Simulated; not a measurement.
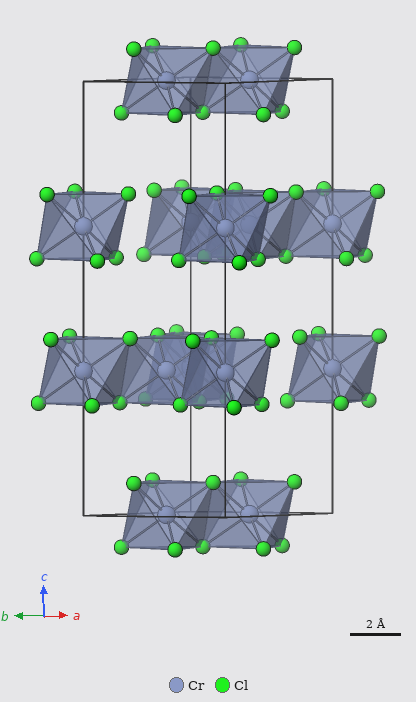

*The structure (polyhedral view of the cell 3 times as large as that of the calculation, set on its symmetry axes, seen at an oblique angle; polyhedra are completed across the faces of the cell).*

## CrCl3: single-point calculation

System: CrCl3 (R-3, 8 atoms in the cell).
Method: DFT, LDA, dispersion d3bj, plane waves, PAW, spin-polarised.

The structure derives from a Materials Project entry. Figures and captions count atoms from 1; the log counts them from 0 in places.

## The input
```yaml
crystal:
  lattice:
    - [2.9910267765, 1.7268701146, 5.8596291876]
    - [-2.9910267765, 1.7268701146, 5.8596291876]
    - [0.0, -3.4537402291, 5.8596291876]
  atoms:
    - { symbol: Cr, position: [0.3334580563, 0.3334580563, 0.3334580563], spin: 2.9 }
    - { symbol: Cr, position: [0.6665419437, 0.6665419437, 0.6665419437], spin: 2.9 }
    - { symbol: Cl, position: [0.7211723265, 0.0752744081, 0.4307767305] }
    - { symbol: Cl, position: [0.9247255919, 0.5692232695, 0.2788276735] }
    - { symbol: Cl, position: [0.0752744081, 0.4307767305, 0.7211723265] }
    - { symbol: Cl, position: [0.5692232695, 0.2788276735, 0.9247255919] }
    - { symbol: Cl, position: [0.2788276735, 0.9247255919, 0.5692232695] }
    - { symbol: Cl, position: [0.4307767305, 0.7211723265, 0.0752744081] }
basis:
  ecutwfc: 420
kpoints:
  mp_grid: { grid: [6, 6, 6] }
hamiltonian:
  xc: lda
  dispersion: d3bj
scf:
  occupations: { method: gaussian, width: 0.02 }
output:
  forces: true
  eigenvalues: true
  stress: true
magnetization:
  spin_polarized: true
```

Launch command:
```bash
dft run input.yaml --threads 2 --pin off --max-ram 5120MiB --backend cpu --events-out ev --progress --plain --runs-dir out
```

## The program's output
```
Warning: the engine holds no damping parameters fitted to this dispersion correction and functional, so the run takes those fitted to pbe (hamiltonian.dispersion, under Limitations)
Engine: dft, aarch64-unknown-linux-gnu
Pseudopotentials: kind: paw
Pseudopotential: Cr, paw, valence charge 14, recommended cutoff 420 eV (normal), Cr.paw
Pseudopotential: Cl, paw, valence charge 7, recommended cutoff 420 eV (normal), Cl.paw
Functional definition: SPW92
  exchange = slater_x
  correlation = pw_c
Crystal: 8 atoms, lattice volume = 181.594 Å³
Basis set: ecut = 420 eV, 3517 PW (Γ)
Bands: 46, of which v1, the nominal top of the filled ones, is band 35 counted from 1 (34 counted from 0)
Symmetry: 6 space group operations
Space group: R-3 (ITA 148), of the structure as read, at distance tolerance 5.7e-5 Å
Magnetic group: BNS 148.17 (UNI 1247), of the structure as read, at distance tolerance 5.7e-5 Å
k-points: 40 of 216
Non-local potential: Cr, projectors of the file, l = 0: 3, l = 1: 2, l = 2: 3, l = 3: 1
Non-local potential: Cl, projectors of the file, l = 0: 2, l = 1: 2, l = 2: 2
PAW form: soft (Blöchl's): semilocal exchange-correlation on the pseudo side does not see the compensation charge
PAW frozen core: Cr, regenerated for the run's functional, and the local potential with it (the file was generated under x = pbe(κ = 0.804, μ = 0.2195149727645171), c = pbe(β = 0.06672455060314922))
PAW frozen core: Cl, regenerated for the run's functional, and the local potential with it (the file was generated under x = pbe(κ = 0.804, μ = 0.2195149727645171), c = pbe(β = 0.06672455060314922))
PAW one-centre angular grid: Cr, 590 points (default); XC on 64 Gauss nodes
PAW one-centre angular grid: Cl, 110 points (default); XC on 64 Gauss nodes
Initial density: superposition of atomic densities (chi_scale 0.1, normalization cell, long waves kept (reshape's long-wave potential 0.16 eV rms))
Starting moments: Σ|m| = 5.8 μB on 2 of 8 sites
Initial wavefunctions: pseudopotential atomic-orbital guess
Functional: x = slater, c = lda
SCF iter   1: F=—  HF=-12924.875548 eV  |F-HF|=—  |Δ(HF+E_count)|=         —  Δρ=5.93e-2 (↑5.93e-2 ↓2.68e-2)  dr2=2.33e1  dr2_m=9.88e-1  M=6.000 μB ∫|m|=6.486 μB  β_m=0.30  ethr=3.10e-3  ⟨swp⟩=9.3  Hψ=16276  notcnv=0
Mixer restart at iter 1: flushing history
preconditioner: auto → Resta (q_TF=auto, 2.328 Å⁻¹)  ε∞=6.0  [insulator: Δε(μ)=0.930 eV  Ē_g=9.040 eV  σ=0.020 eV  W_gap=1.00  n_scr=34 (ndim 8)  ℏωp=20.2 eV  f_vac=0.053  D(μ)=0.00/eV (n_scr^D=0)  ε∞_Penn≈6.0]
spin=Collinear: Resta preconditioning applied to the charge; magnetization (m = ρ↑ − ρ↓) channel mixes plain (no charge-response kernel on spin).
SCF iter   2: F=—  HF=-12921.602762 eV  |F-HF|=—  |Δ(HF+E_count)|=    3.27e0  Δρ=2.28e-2 (↑2.28e-2 ↓1.59e-2)  dr2=4.02e0  dr2_m=3.22e-1  M=6.000 μB ∫|m|=6.402 μB  β_m=0.37  ethr=3.10e-3  ⟨swp⟩=3.0  Hψ=8315  notcnv=0  defer=320
SCF iter   3: F=—  HF=-12920.581649 eV  |F-HF|=—  |Δ(HF+E_count)|=    1.02e0  Δρ=1.11e-2 (↑1.11e-2 ↓1.06e-2)  dr2=7.58e-1  dr2_m=1.01e-1  M=6.000 μB ∫|m|=6.436 μB  β_m=0.55  ethr=3.10e-3  ⟨swp⟩=2.0  Hψ=5677  notcnv=0  defer=320
SCF iter   4: F=—  HF=-12920.591846 eV  |F-HF|=—  |Δ(HF+E_count)|=   1.02e-2  Δρ=4.65e-3 (↑2.99e-3 ↓4.65e-3)  dr2=1.14e-1  dr2_m=3.60e-3  M=6.000 μB ∫|m|=6.481 μB  β_m=0.75  ethr=1.08e-3  ⟨swp⟩=2.0  Hψ=6152  notcnv=0  defer=320
SCF iter   5: F=—  HF=-12920.629905 eV  |F-HF|=—  |Δ(HF+E_count)|=   3.81e-2  Δρ=1.16e-3 (↑1.16e-3 ↓6.10e-4)  dr2=2.13e-3  dr2_m=8.58e-4  M=6.000 μB ∫|m|=6.509 μB  β_m=0.87  ethr=1.63e-4  ⟨swp⟩=3.0  Hψ=6360  notcnv=0  defer=320
SCF iter   6: F=—  HF=-12920.630716 eV  |F-HF|=—  |Δ(HF+E_count)|=   8.11e-4  Δρ=6.51e-4 (↑6.51e-4 ↓5.15e-4)  dr2=3.11e-3  dr2_m=1.25e-5  M=6.000 μB ∫|m|=6.515 μB  β_m=0.94  ethr=3.04e-6  ⟨swp⟩=2.2  Hψ=6593  notcnv=0  defer=320
SCF iter   7: F=—  HF=-12920.630720 eV  |F-HF|=—  |Δ(HF+E_count)|=   4.12e-6  Δρ=8.37e-5 (↑5.56e-5 ↓8.37e-5)  dr2=7.91e-5  dr2_m=2.12e-6  M=6.000 μB ∫|m|=6.511 μB  β_m=0.97  ethr=3.04e-6  ⟨swp⟩=2.5  Hψ=6335  notcnv=0  defer=320
SCF iter   8: F=—  HF=-12920.630732 eV  |F-HF|=—  |Δ(HF+E_count)|=   1.16e-5  Δρ=3.61e-5 (↑3.61e-5 ↓1.91e-5)  dr2=5.95e-6  dr2_m=2.07e-7  M=6.000 μB ∫|m|=6.511 μB  β_m=0.97  ethr=1.13e-7  ⟨swp⟩=2.0  Hψ=5257  notcnv=0  defer=320
SCF iter   9: F=—  HF=-12920.630732 eV  |F-HF|=—  |Δ(HF+E_count)|=   1.14e-7  Δρ=8.10e-6 (↑4.03e-6 ↓8.10e-6)  dr2=2.91e-7  dr2_m=2.47e-8  M=6.000 μB ∫|m|=6.511 μB  β_m=0.98  ethr=8.50e-9  ⟨swp⟩=2.5  Hψ=6266  notcnv=0  defer=320
SCF iter  10: F=—  HF=-12920.630732 eV  |F-HF|=—  |Δ(HF+E_count)|=   6.70e-8  Δρ=3.60e-6 (↑3.60e-6 ↓3.07e-6)  dr2=1.24e-7  dr2_m=2.55e-10  M=6.000 μB ∫|m|=6.511 μB  β_m=0.99  ethr=4.15e-10  ⟨swp⟩=1.6  Hψ=4544  notcnv=0  defer=320
SCF iter  11: F=-12920.630732 eV  HF=-12920.630732 eV  |F-HF|=4.21e-9  |Δ(HF+E_count)|=   1.06e-9  Δρ=7.35e-7 (↑7.35e-7 ↓6.39e-7)  dr2=5.36e-9  dr2_m=1.61e-11  M=6.000 μB ∫|m|=6.511 μB  ethr=1.43e-10  ⟨swp⟩=12.7  Hψ=14265  notcnv=0
SCF 1 converged in 11 iterations: F = -12920.630732 eV  dr2 = 5.36e-9
  greatest PAW one-centre occupation: 1.000 electrons in one spin orbital (limit 2), on the Cr atom at site 1 (counted from 0), in its partial waves of l = 0
```

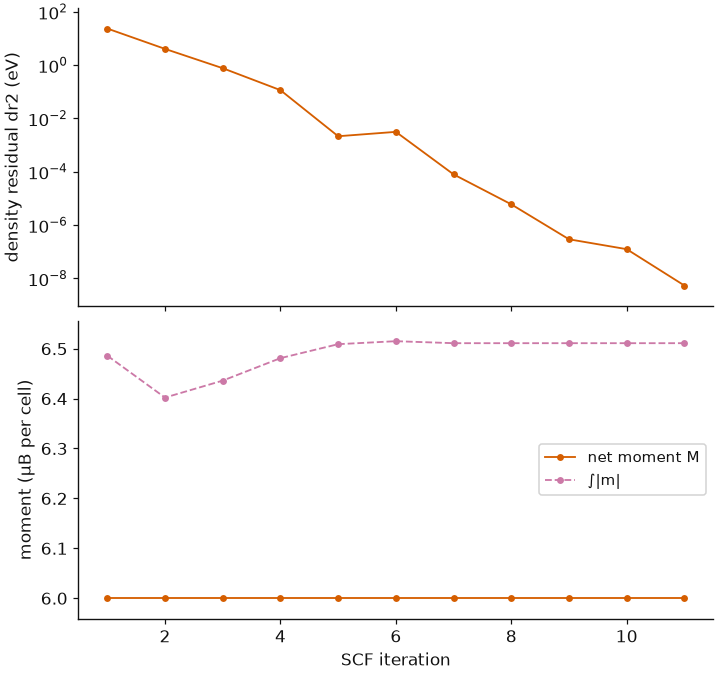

*Convergence of the self-consistent field: density residual dr2 and magnetic moment against the SCF iteration.*

The residual falls almost steadily, with no more than small rises. The net moment stays at 6.0 μB per cell.

```
SCF converged after 11 iterations
Magnetization: 6.0000 μB (38.0000 up, 32.0000 down)
Absolute magnetization: 6.5065 μB (∫|ρ↑−ρ↓|, with the PAW one-centre terms)
Spin contamination: 0.0888 ħ² per cell (⟨S²⟩ above its minimum at these occupations)
Per-site moments (μB) at R_I (Å): [(2.631705413371784, 0.9679923633913777), (2.6317054133717837, 0.9679923633913777), (-0.00599101472609017, 0.9679923633913778), (-0.00599101472609025, 0.9679923633913777), (-0.005991014726090324, 0.9679923633913777), (-0.005991014726090369, 0.9679923633913781), (-0.005991014726090308, 0.9679923633913783), (-0.00599101472609016, 0.9679923633913781)]
Free energy (F): -12920.630732 eV
Harris-Foulkes:  -12920.630732 eV  (|F-HF|=4.21e-9)
Internal energy: -12920.630732 eV  (E = F + TS)
E sigma→0 (E₀):  -12920.630732 eV
Fermi energy:    4.678063 eV
--- Per-component energies (eV) ---
  E_band       = -808.055523
  E_kinetic    = 1641.804485
  E_local      = -6923.946342  (includes V_loc(G=0)·N_el)
  E_nonlocal   = 352.225646
  E_hartree    = 2833.419372
  E_xc         = -906.005931
  E_vxc        = -1075.579599  (∫ρ·V_xc dr)
  E_paw        = -6034.580312  (= ΣΔE_a)
  E_vpaw       = -469.405637  (= ΣTr[D̂ρ^β])
  E_aug_tail   = 0.001350  (compensation charges beyond the density's cutoff)
  E_ewald      = -3883.442068
  E_disp       = -1.980132  (pairwise vdW)
  E_core_change = 1.873200  (= ΣΔE_core)
  E_smearing   = -0.000000  (= −TS)
  E_closure    = 0.000000  (closes the sum)
  Σ components = -12920.630732   (vs F -12920.630732, Δ=0.00e0)
--- Forces (eV/Å), atoms counted from 1 ---
  atom   1  Cr     0.00000000     0.00000000     0.00019966
  atom   2  Cr    -0.00000000    -0.00000000    -0.00019966
  atom   3  Cl    -0.13591430    -0.22393899    -0.41706074
  atom   4  Cl     0.12597970    -0.22967473     0.41706074
  atom   5  Cl    -0.12597970     0.22967473    -0.41706074
  atom   6  Cl    -0.26189400     0.00573575     0.41706074
  atom   7  Cl     0.13591430     0.22393899     0.41706074
  atom   8  Cl     0.26189400    -0.00573575    -0.41706074
  max |Σ_I F_I| component: 1.11e-16 eV/Å
--- Stress (GPa, compression-positive) ---
       -6.219611      -0.000000      -0.000000
        0.000000      -6.219611       0.000000
       -0.000000       0.000000      -5.683833
  P = ⅓ Tr σ = -6.0410 GPa (-60.410 kbar)
--- Band table (eV; the first three rows and the last of 80) ---
  k-point 0 ↑: bands = ["-68.0811", "-68.0793", "-39.7614", "-39.7614", "-39.7579", "-39.7533", "-39.7453", "-39.7453", "-11.6513", "-10.6247", "-10.5074", "-10.5074", "-10.4364", "-10.4364", "-1.3073", "-1.2991", "-0.5447", "-0.5447", "-0.4951", "-0.4951", "-0.0560", "0.0930", "0.0930", "0.6987", "0.7740", "0.7740", "1.4754", "2.1652", "2.1652", "2.4860", "2.4860", "2.5239", "3.2017", "3.4583", "3.4583", "3.4924", "3.7392", "3.7392", "5.5646", "5.5646", "5.7431", "5.7431", "9.3772", "10.6824", "11.6349", "12.4013"]
  k-point 1 ↑: bands = ["-68.0810", "-68.0794", "-39.7617", "-39.7606", "-39.7576", "-39.7536", "-39.7461", "-39.7450", "-11.5841", "-10.6096", "-10.5839", "-10.5215", "-10.4535", "-10.4390", "-1.3530", "-1.2173", "-0.5944", "-0.5730", "-0.5092", "-0.3394", "-0.0410", "0.0688", "0.1091", "0.7279", "0.9297", "1.0147", "1.4939", "1.9602", "1.9916", "2.1609", "2.4177", "2.5487", "3.2296", "3.4565", "3.4969", "3.5955", "3.7213", "3.7980", "5.5127", "5.5647", "5.6706", "5.7367", "9.7929", "11.0596", "11.3958", "11.8539"]
  k-point 2 ↑: bands = ["-68.0808", "-68.0797", "-39.7623", "-39.7586", "-39.7569", "-39.7543", "-39.7482", "-39.7444", "-11.4023", "-10.7849", "-10.5693", "-10.5417", "-10.4890", "-10.4605", "-1.4073", "-1.0002", "-0.6557", "-0.5896", "-0.4568", "-0.1509", "-0.0689", "0.1365", "0.2587", "0.6279", "1.1210", "1.2889", "1.3955", "1.4986", "1.8573", "2.0135", "2.3721", "2.4462", "3.1928", "3.3988", "3.5333", "3.6950", "3.7227", "3.9243", "5.4524", "5.5784", "5.6156", "5.6678", "10.7457", "10.8718", "11.2113", "11.8147"]
  k-point 39 ↓: bands = ["-65.2283", "-65.2261", "-36.9874", "-36.9874", "-36.9849", "-36.9788", "-36.9675", "-36.9675", "-11.4594", "-10.7732", "-10.4879", "-10.4879", "-10.3917", "-10.3917", "-1.1392", "-0.2752", "-0.1841", "-0.1841", "-0.1549", "-0.1549", "0.1824", "0.5404", "0.5404", "0.8367", "1.1798", "1.1798", "1.2257", "1.7737", "2.2091", "2.2091", "2.5319", "2.5319", "5.8191", "5.8191", "5.8201", "5.9836", "6.1632", "6.1632", "6.9647", "6.9647", "7.1324", "7.1324", "10.9783", "11.3660", "11.4316", "12.2909"]
```

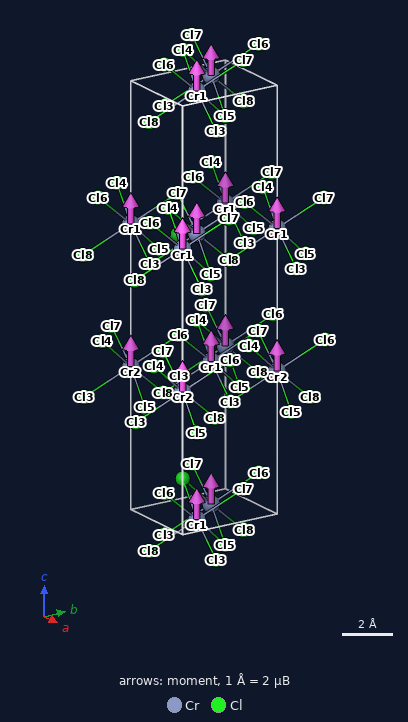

*Magnetic moments of the sites as pink arrows (ball-and-stick view of the cell 3 times as large as that of the calculation, set on its symmetry axes, seen slightly off an axis; bonded neighbours outside the cell are drawn too; atoms are numbered from 1 in the order of the input); small moments hardly show. The run is collinear, so the axis drawn is arbitrary.*

Site moments: Cr1, Cr2 (2.63 μB). They are counted near the atoms and needn't add up to the moment of the cell.

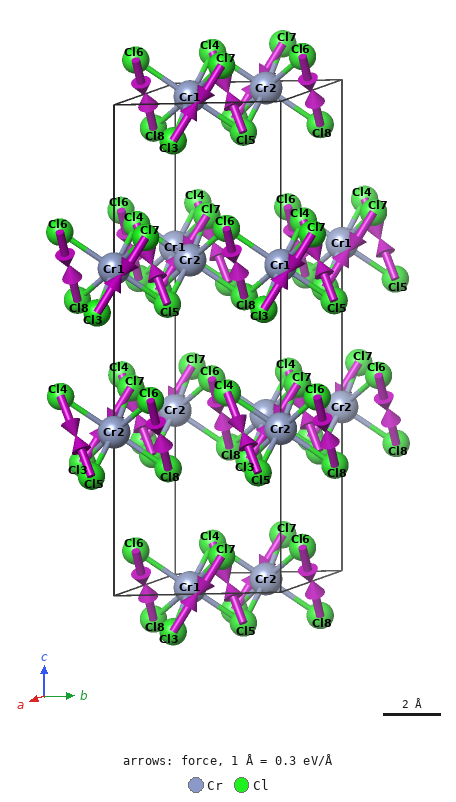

*Forces on the atoms as pink arrows (ball-and-stick view of the cell 3 times as large as that of the calculation, set on its symmetry axes, seen slightly off an axis; bonded neighbours outside the cell are drawn too; atoms are numbered from 1 in the order of the input).*

The largest act on all 6 Cl atoms (0.49 eV/Å). The geometry is not a stationary point of this energy.

## Results in brief

```csv
quantity,value
outcome,converged
space group (tolerance 0.01 Å),R-3 (148)
electrons treated,70
free energy,−12920.6307 eV
Fermi energy,4.678 eV
gap on the k-point mesh,1.39 eV
net moment of the cell,6.00 μB
integrated absolute moment,6.51 μB
pressure,−6.04 GPa
largest force (length of the vector),0.493 eV/Å
hardware,"2 threads of Arm Neoverse V2, 24 GiB of memory available, shared host"
wall time,21 s (CPU time 40 s)
peak memory,0.75 GiB
```

Settings chosen away from the usual ones: hamiltonian.xc set to lda (from pbe). Notes on the run: the dispersion correction has no parameters fitted for this combination and takes those fitted for PBE. Semilocal DFT without U tends to delocalise the d electrons of such compounds and to underestimate the gap. The cell is under a tension of 6.0 GPa at this level, so it is not at its equilibrium volume.
